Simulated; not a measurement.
# Bands by layer and vacuum level of monolayer T-PbI2, part 2 of 2

Wanted: the bands by layer, the work function or ionisation potential, and valence spectra of monolayer T-PbI2. Spin–orbit coupling is left out of the bands unless a step names it.

DFT, PBEsol, plane-wave PAW, scalar-relativistic; PAW set soft_1.

So far, gap on the k-mesh (eV): step 2 (relaxation) 2.45.

### Step 3. Bands by layer

The main run: bands along the zone's path, the projected DOS and the planar potential.

Input file input.yaml:

```yaml
crystal:
  lattice:
    - [4.5549999999, 0.0, 0.0]
    - [-2.2774999999, 3.9447457141, 0.0]
    - [0.0, 0.0, 18.69781]
  atoms:
    - { symbol: I, position: [0.3333333333, 0.6666666667, 0.5982781977] }
    - { symbol: Pb, position: [0.0, 0.0, 0.5] }
    - { symbol: I, position: [0.6666666667, 0.3333333333, 0.4017218023] }
kpoints:
  mp_grid: { grid: [6, 6, 1] }
scf:
  occupations: { method: fermi_dirac, width: 0.02 }
  n_extra_bands: 9
hamiltonian:
  xc: pbesol
  pseudopotentials: { kind: paw, paw: { folder: soft_1 }, xc_functional: pbe }
output:
  forces: true
  write_potential: true
  volumetric_format: []
  dos:
    projected: true
    de: 0.05
    e_range: [-30, 12]
    method: { smearing: { sigma: 0.12, scheme: gaussian } }
  eigenstates:
    kpoints:
      - [0.33333333, 0.33333333, 0.0]
      - [0.31666667, 0.31666667, 0.0]
      - [0.3, 0.3, 0.0]
      - [0.28333333, 0.28333333, 0.0]
      - [0.26666667, 0.26666667, 0.0]
      - [0.25, 0.25, 0.0]
      # [... 40 more points ...]
      - [0.36666667, 0.26666667, 0.0]
      - [0.35, 0.3, 0.0]
    e_range: [-8.0, 6.0]
    unfold:
      supercell_matrix: [[1, 0, 0], [0, 1, 0], [0, 0, 1]]
      layers:
        axis: 3
        edges: [0.187793, 0.426291, 0.467911, 0.532089, 0.573709, 0.812207]
```

Started as:

```console
> dft run input.yaml --threads 4 --pin off --max-ram 11264MiB --backend cpu --events-out ev --progress --plain --runs-dir out
```

Numbers of over 12 decimals in the logs are rounded to 6 here.

Log:

```text
[...]
Crystal: 3 atoms, lattice volume = 335.968 Å³
Basis set: ecut = 420 eV, 6621 PW (Γ), exchange–correlation on 64×64×250 points (8 copies of the dense FFT grid, shifted against one another)
Bands: 33, of which v1, the nominal top of the filled ones, is band 24 counted from 1 (23 counted from 0)
Symmetry: 12 space group operations
[...]
k-points: 7 of 36
[...]
SCF iter   7: F=-26623.736133 eV  HF=-26623.736133 eV  |F-HF|=3.15e-8  |Δ(HF+E_count)|=   3.45e-7  Δρ=3.37e-6  dr2=3.38e-8  ethr=2.08e-10  ⟨swp⟩=20.6  Hψ=2198  notcnv=0
SCF 1 converged in 7 iterations: F = -26623.736133 eV  dr2 = 3.38e-8
[...]
NSCF: frozen V_eff on 48 k-points
[...]
SCF converged after 7 iterations
Free energy (F): -26623.736133 eV
[...]
Internal energy: -26623.736133 eV  (E = F + TS)
E sigma→0 (E₀):  -26623.736133 eV
Fermi energy:    -0.909426 eV
[...]
--- Forces (eV/Å), atoms counted from 1 ---
  atom   1  I     -0.00000000    -0.00000000     0.05174768
  atom   2  Pb     0.00000000    -0.00000000     0.00000000
  atom   3  I     -0.00000000     0.00000000    -0.05174768
  max |Σ_I F_I| component: 1.85e-17 eV/Å
--- Band table (eV; the first three rows and the last of 7) ---
  k-point 0: bands = [... 20 lower, -2.9976, -2.7404, -2.7404, -2.5328, 0.2911, 1.3206, 1.3206, 3.5777, ... 5 higher]
  k-point 1: bands = [... 20 lower, -3.3199, -3.1163, -2.7093, -2.1571, 0.8315, 1.4583, 1.5841, 3.9543, ... 5 higher]
  k-point 2: bands = [... 20 lower, -3.7461, -3.0245, -2.7936, -2.4867, 1.0689, 1.9340, 2.1580, 3.7296, ... 5 higher]
  k-point 6: bands = [... 20 lower, -4.4211, -3.0802, -3.0802, -2.2590, 1.8825, 1.8825, 2.4791, 4.9939, ... 5 higher]
```

It took 6.2 s on 4 threads of Arm Neoverse V2, shared host; peak memory 0.7 GiB.

Numbers from this step:

```yaml
free_energy: -26623.7361 eV
zero_of_energy: valence-band maximum
share_of_occupied_states_in_no_projected_shell: 0.003 of the occupied states in the window
ionisation_potential_upper_face: 6.331 eV
upper_vacuum_level_less_the_lowest_empty_level_kohn_sham_affinity: 3.910 eV
ionisation_potential_lower_face: 6.331 eV
gap_on_the_path: 2.421 eV
```

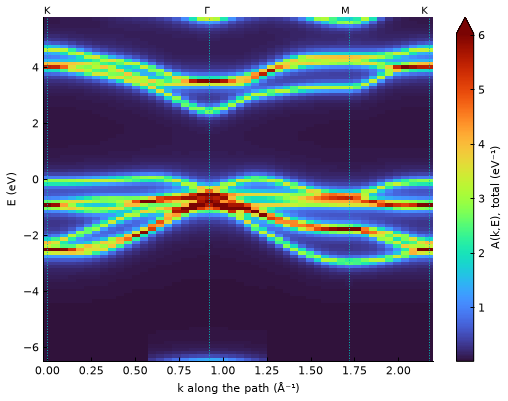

A(k,E), total over k along the path and E. Zero: valence-band maximum.

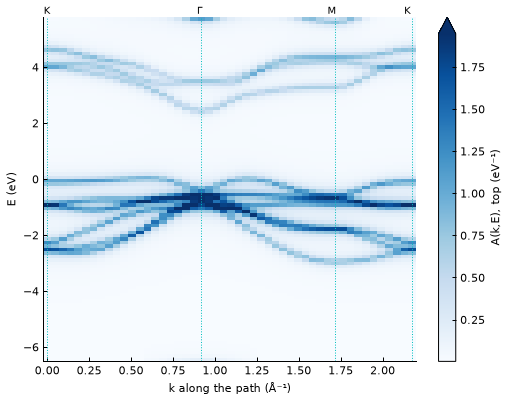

A(k,E), top over k along the path and E. Zero: valence-band maximum.

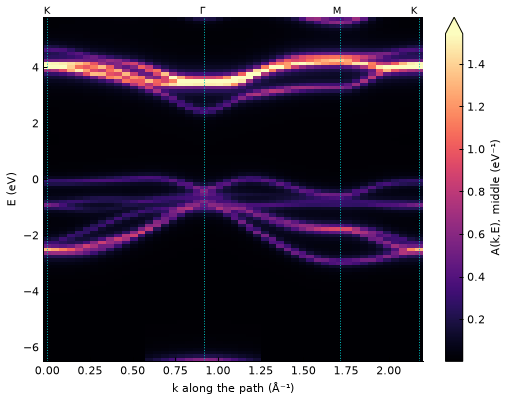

A(k,E), middle over k along the path and E. Zero: valence-band maximum.

Peaks of A(k,E) at the labelled points: for each region the eleven nearest the zero at most, each over 6 % of that point's highest, and the highest may be left out; weight and spread sum the levels within three half widths or 0.3 eV, so near peaks share levels. Peaks of the spectral function, the first 40 of 60 rows:

```
point  weight on  E (eV)  A (1/eV)  weight near the peak  rms spread of levels (eV)
    K      total   -2.53     6.778                     3                      0.128
    K      total   -2.27     4.006                     3                      0.128
    K      total   -0.93     6.405                     2                          0
    K      total   -0.09     3.268                     1                          0
    K      total    4.05     6.424                     2                          0
    K      total    4.63     3.349                     1                          0
    K        top   -2.53     1.751                 0.838                      0.133
    K        top   -2.27     1.264                 0.838                      0.133
    K        top   -0.93     2.113                  0.66                          0
    K        top   -0.09     1.207                 0.371                          0
    K        top    4.05     1.228                 0.381                          0
    K        top    4.63     0.799                 0.241                          0
    K     middle   -2.53     1.346                 0.457                      0.076
    K     middle   -0.93     0.528                 0.164                          0
    K     middle   -0.09      0.32                 0.098                          0
    K     middle    4.05     2.485                 0.783                          0
    K     middle    4.63     0.367                 0.093                          0
    Γ      total   -1.05     4.656                     3                      0.105
    Γ      total   -0.83     7.864                     5                      0.182
    Γ      total   -0.59      7.91                     5                      0.177
    Γ      total   -0.39      4.85                     3                      0.098
    Γ      total    2.45     3.269                     1                          0
    Γ      total    3.49     6.358                     2                          0
    Γ      total    5.73     3.476                     1                          0
    Γ        top   -1.03     1.427                 0.954                      0.103
    Γ        top   -0.83     2.592                 1.679                      0.179
    Γ        top   -0.59     2.758                 1.624                      0.167
    Γ        top    2.45     0.664                 0.204                          0
    Γ        top    3.47     0.791                 0.247                          0
    Γ        top    5.73     1.145                  0.33                          0
    Γ     middle   -1.05     0.403                 0.253                      0.107
    Γ     middle   -0.83     0.633                  0.35                      0.176
    Γ     middle   -0.57     0.496                 0.435                      0.205
    Γ     middle   -0.37     0.641                 0.271                        0.1
    Γ     middle    2.45     0.422                 0.124                          0
    Γ     middle    3.49     2.796                 0.885                          0
    Γ     middle    5.73     0.199                 0.058                          0
    M      total   -2.95     3.248                     1                          0
    M      total   -1.79     6.094                     2                      0.025
    M      total   -0.85     4.395                     3                      0.122
```

The DOS has structure finer than the step of the table below, so its rows give means over 1 eV, whole bins alone (the curve runs from -17.7 to 7.42 eV). Peaks (eV: height): total -15.8: 42.9, -11.2: 8.99, -0.9: 8.90, 3.7: 6.45; I 5p -2.2: 3.75, -1.8: 4.89, -0.9: 8.69, -0.2: 3.51; I 5s -11.2: 8.42; Pb 6s -7.2: 3.33, -0.2: 0.565; Pb 6p -2.2: 1.39, -1.8: 1.31, 3.7: 4.46, 4.0: 3.78.

Table of DOS by E, zero at the valence-band maximum; means over each step; values in states/eV/cell:

```
E (eV)    total     I 5p     I 5s    Pb 6s    Pb 6p    Pb 5d
   -17        0        0        0        0        0        0
   -16     9.95   0.0155   0.0210   1.1e-4  0.00138     9.91
   -15   0.0496   4.6e-5   2.9e-5        0   4.8e-6   0.0495
   -14        0        0        0        0        0        0
   -13        0        0        0        0        0        0
   -12    0.897  0.00946    0.755   0.0822   0.0497   6.5e-4
   -11     3.10  0.00522     2.86   0.0342    0.183   0.0214
   -10        0        0        0        0        0        0
    -9        0        0        0        0        0        0
    -8  0.00416   6.1e-4   4.2e-5  0.00350        0        0
    -7     1.97    0.281    0.135     1.55   4.8e-4   3.5e-4
    -6   0.0271  0.00392  0.00422   0.0189   6.7e-6        0
    -5        0        0        0        0        0        0
    -4        0        0        0        0        0        0
    -3     1.25    0.821   0.0180   8.5e-4    0.398   5.9e-4
    -2     3.52     2.62   0.0359   0.0132    0.820  0.00200
    -1     5.21     4.92   0.0108   0.0333    0.206   0.0118
     0     2.02     1.74  0.00110    0.257   0.0105  0.00126
     1        0        0        0        0        0        0
     2   0.0382  0.00163  0.00383        0   0.0312        0
     3     1.10    0.185   0.0571   9.3e-5    0.804        0
     4     4.59     1.18   0.0881   2.5e-4     2.99   1.5e-4
     5    0.298   0.0853  0.00134   1.3e-5    0.164        0
     6     2.27  0.00984   3.7e-4   3.4e-4  0.00917        0
```

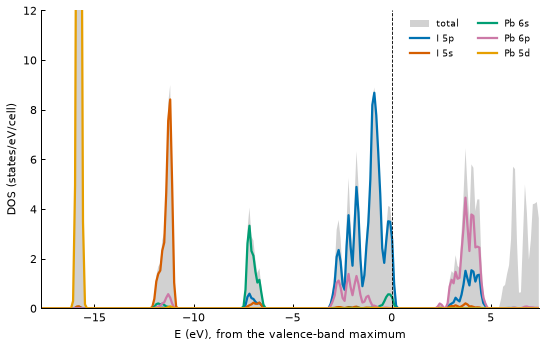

DOS against E. The peaks of deep states run off the scale.

Simulated valence spectra by photon energy, shown to 13 eV, since a deeper line would dwarf them at some energies; the 100 % can be that line's tail at the edge; this run's widths, added to any smearing of the DOS itself: Gaussian 0.45 eV, Lorentzian 0.2 eV plus 0.05 an eV of depth. Table of intensity by binding energy, zero at the valence-band maximum; values in % of the maximum within 13 eV:

```
binding energy (eV)  21.2 eV  100 eV  1486.7 eV  8047.8 eV
                  0     39.3    16.9       41.9       41.2
                  2     53.9    23.4       52.8       52.2
                  4     1.92    3.41       3.09       3.25
                  6     1.28    5.80       4.92       7.55
                  8     1.15    8.37       6.18       9.28
                 10    0.200    19.3       10.7       14.4
                 12        -    56.6       33.0       47.0
```

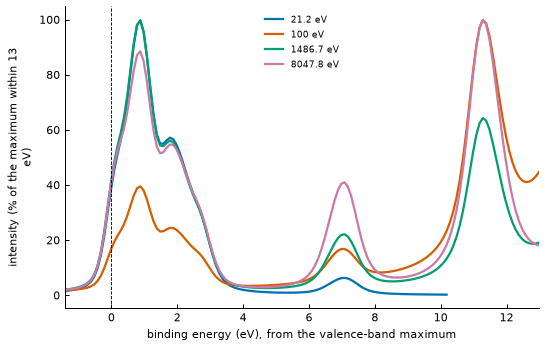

Intensity, plotted against binding energy.

Maxima picked by a test of local sharpness, so broad peaks and shoulders can be missing; peaks within 0.45 eV of a curve's cut are left out. Valence peaks, by row:

```
photon energy (eV)  binding energy (eV)  height (% of the maximum within 13 eV)  main shell  its share (%)
              21.2                7.052                                   6.277        I 5p          64.43
              21.2                1.802                                   57.18        I 5p           88.5
              21.2               0.8524                                     100        I 5p          98.35
               100                 15.8                                    1084       Pb 5d          99.88
               100                 11.3                                     100        I 5s          81.08
               100                7.052                                   16.82       Pb 6s          41.82
               100                1.802                                   24.45        I 5p          71.53
               100               0.8524                                   39.58        I 5p          85.87
              1487                 15.8                                   409.2       Pb 5d          99.73
              1487                 11.3                                   64.34        I 5s          86.64
              1487                7.052                                   22.14       Pb 6s          61.69
              1487                1.802                                   56.08        I 5p          88.41
              1487               0.8524                                     100        I 5p          96.36
              8048                 15.8                                   297.8       Pb 5d          99.43
              8048                 11.3                                     100        I 5s          91.31
              8048                7.052                                   41.05       Pb 6s          77.01
              8048                1.802                                   54.83        I 5p          78.03
              8048               0.8524                                   88.73        I 5p          93.71
```

From the valence-band maximum. Table of planar mean, electrostatic potential by z:

```
z (Å)  planar mean, electrostatic potential (eV)
    0                                       6.33
    2                                       6.33
    4                                       6.33
    6                                       5.82
    8                                      -2.57
   10                                      -2.09
   12                                       1.94
   14                                       6.32
   16                                       6.33
   18                                       6.33
```

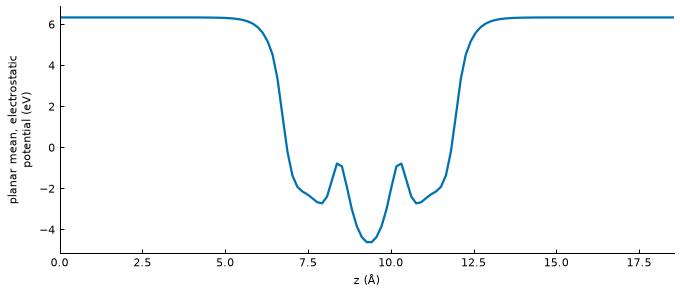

Planar mean, electrostatic potential, plotted against z.

Broadened DOS, unweighted empty DOS against E, zero at the valence-band maximum; read off at these points:

```
E (eV)  broadened DOS, unweighted empty DOS (states/eV/cell)
  1.50                                                2.8e-5
  2.00                                                0.0154
  2.50                                                 0.163
  3.00                                                  1.17
  3.50                                                  3.20
  4.00                                                  4.81
  4.50                                                  2.51
  5.00                                                 0.134
  5.50                                                 0.503
  6.00                                                  2.81
  6.17                                                  3.30
  6.50                                                  2.64
```

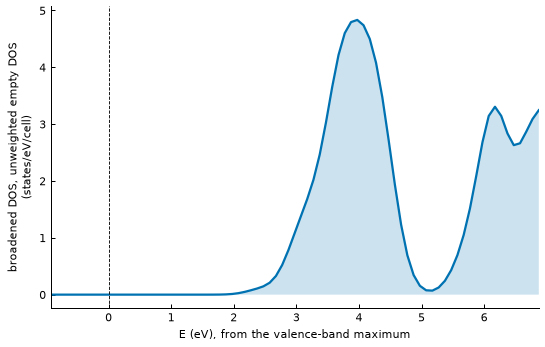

Broadened DOS, unweighted empty DOS, plotted against E.

Recipe: projected DOS times atomic cross section and asymmetry factor (linear light, 10° from the polarisation), occupied states only, Fermi edge at 77 K, a Lorentzian width of 0.2 eV growing by 0.05 eV per eV of binding energy, and a resolution of 0.45 eV. Each atom is damped by exp[−depth/(λ cos θ)], θ = 60° from the normal, λ from the universal curve. Curves are cut 10 eV under the photon energy, above any shell that the free atom's threshold puts out of reach, or at the lower edge of the window: 10.2 eV at 21.2 eV, 17.7 eV at 100 eV, 17.7 eV at 1486.7 eV and 17.7 eV at 8047.8 eV. Matrix elements of the solid and inelastic losses aren't modelled, nor non-dipole terms, which matter above 3 keV.

Share of each shell in the spectrum's area (%), by photon energy:

```
shell  21.2 eV  100 eV  1486.7 eV  8047.8 eV
 I 5s      0.0     6.5        9.2       17.1
 I 5p     92.1     3.1       18.1       17.7
Pb 6s      1.7     0.6        2.3        6.0
Pb 6p      6.2     0.4        1.0        2.3
Pb 5d      0.0    89.4       69.4       56.9
```

Regions along c: top from 10.7 to 15.2 Å, middle from 8.7 to 9.9 Å.

States with weight above 0.08 nearest the zero at K of the zone, within the window kept, -6.8 to 5.8 eV (levels that the program groups as degenerate share a row):

```
E (eV)  weight, total  weight, top  weight, middle
 -2.54           2.00         0.51            0.42
 -2.26           1.00         0.33            0.04
 -0.92           2.00         0.66            0.16
 -0.10           1.00         0.37            0.10
  4.04           2.00         0.38            0.78
  4.64           1.00         0.24            0.09
```

States with weight above 0.08 nearest the zero at Γ of the zone, within the window kept, -6.8 to 5.8 eV (levels that the program groups as degenerate share a row):

```
E (eV)  weight, total  weight, top  weight, middle
 -6.57           1.00         0.14            0.43
 -1.06           1.00         0.29            0.09
 -0.84           2.00         0.66            0.16
 -0.58           2.00         0.72            0.10
 -0.38           1.00         0.24            0.17
  2.45           1.00         0.20            0.12
  3.48           2.00         0.25            0.89
  5.74           1.00         0.33            0.06
```

States with weight above 0.08 nearest the zero at M of the zone, within the window kept, -6.8 to 5.8 eV (levels that the program groups as degenerate share a row):

```
E (eV)  weight, total  weight, top  weight, middle
 -2.96           1.00         0.27            0.16
 -1.81           1.00         0.28            0.16
 -1.76           1.00         0.28            0.15
 -0.87           1.00         0.33            0.08
 -0.69           1.00         0.38            0.02
 -0.58           1.00         0.31            0.14
  3.28           1.00         0.21            0.19
  4.19           1.00         0.18            0.46
  4.38           1.00         0.24            0.23
  5.63           1.00         0.27            0.21
```

The largest force component on a free atom is 0.052 eV/Å, a little over the usual target of 0.03 eV/Å.

### Step 4. Summary of results

```json
{
 "ionisation potential": "6.33 eV",
 "electron affinity (Kohn–Sham)": "3.91 eV"
}
```

What this shows: The valence top of monolayer T-PbI2 lies 6.33 eV below the vacuum and the lowest empty level 3.91 eV. The gap on the path is indirect, from a point between K and Γ to Γ. At 21.2 eV the valence spectrum has its highest listed peaks within 9.75 eV at 0.9 eV (I 5p) and 1.8 eV (I 5p). At 1486.7 eV the valence spectrum has its highest listed peaks within 13 eV at 0.9 eV (I 5p), 1.8 eV (I 5p) and 11.3 eV (I 5s), and the deeper Pb 5d line at 15.8 eV is higher still (without the spin–orbit splitting that a measurement shows). The shell named is the one with most of the intensity, cross sections included, not always the one with most states there. The in-plane lattice is the parent's, not this functional's own, and band edges are sensitive to such strain. Where the k-mesh misses a band edge that the path finds, ionisation potential and affinity are moved to the path's edges (step: bands). Semilocal functionals put filled localised shells such as Pb 5d too near the top of the filled states. Spin–orbit coupling is left out, which matters for the heavy atoms here. The affinity uses the Kohn–Sham gap, which is too small, so the true affinity is lower and the true ionisation potential usually higher.

[Logs are printed without paths, hosts, clocks, repeated set-up lines and the standing remarks that a program may print on its own settings, such as how far it seeks lower states.]

[Hosts, paths, dates, database ids (printed as entryN), source tags and the programs' standing remarks are cut or masked in the printed files.]

[Maps of the electrostatic potential energy from the program leave out the sawtooth potential of an applied field or a dipole correction, so their vacuum need not be flat; work functions include it.]
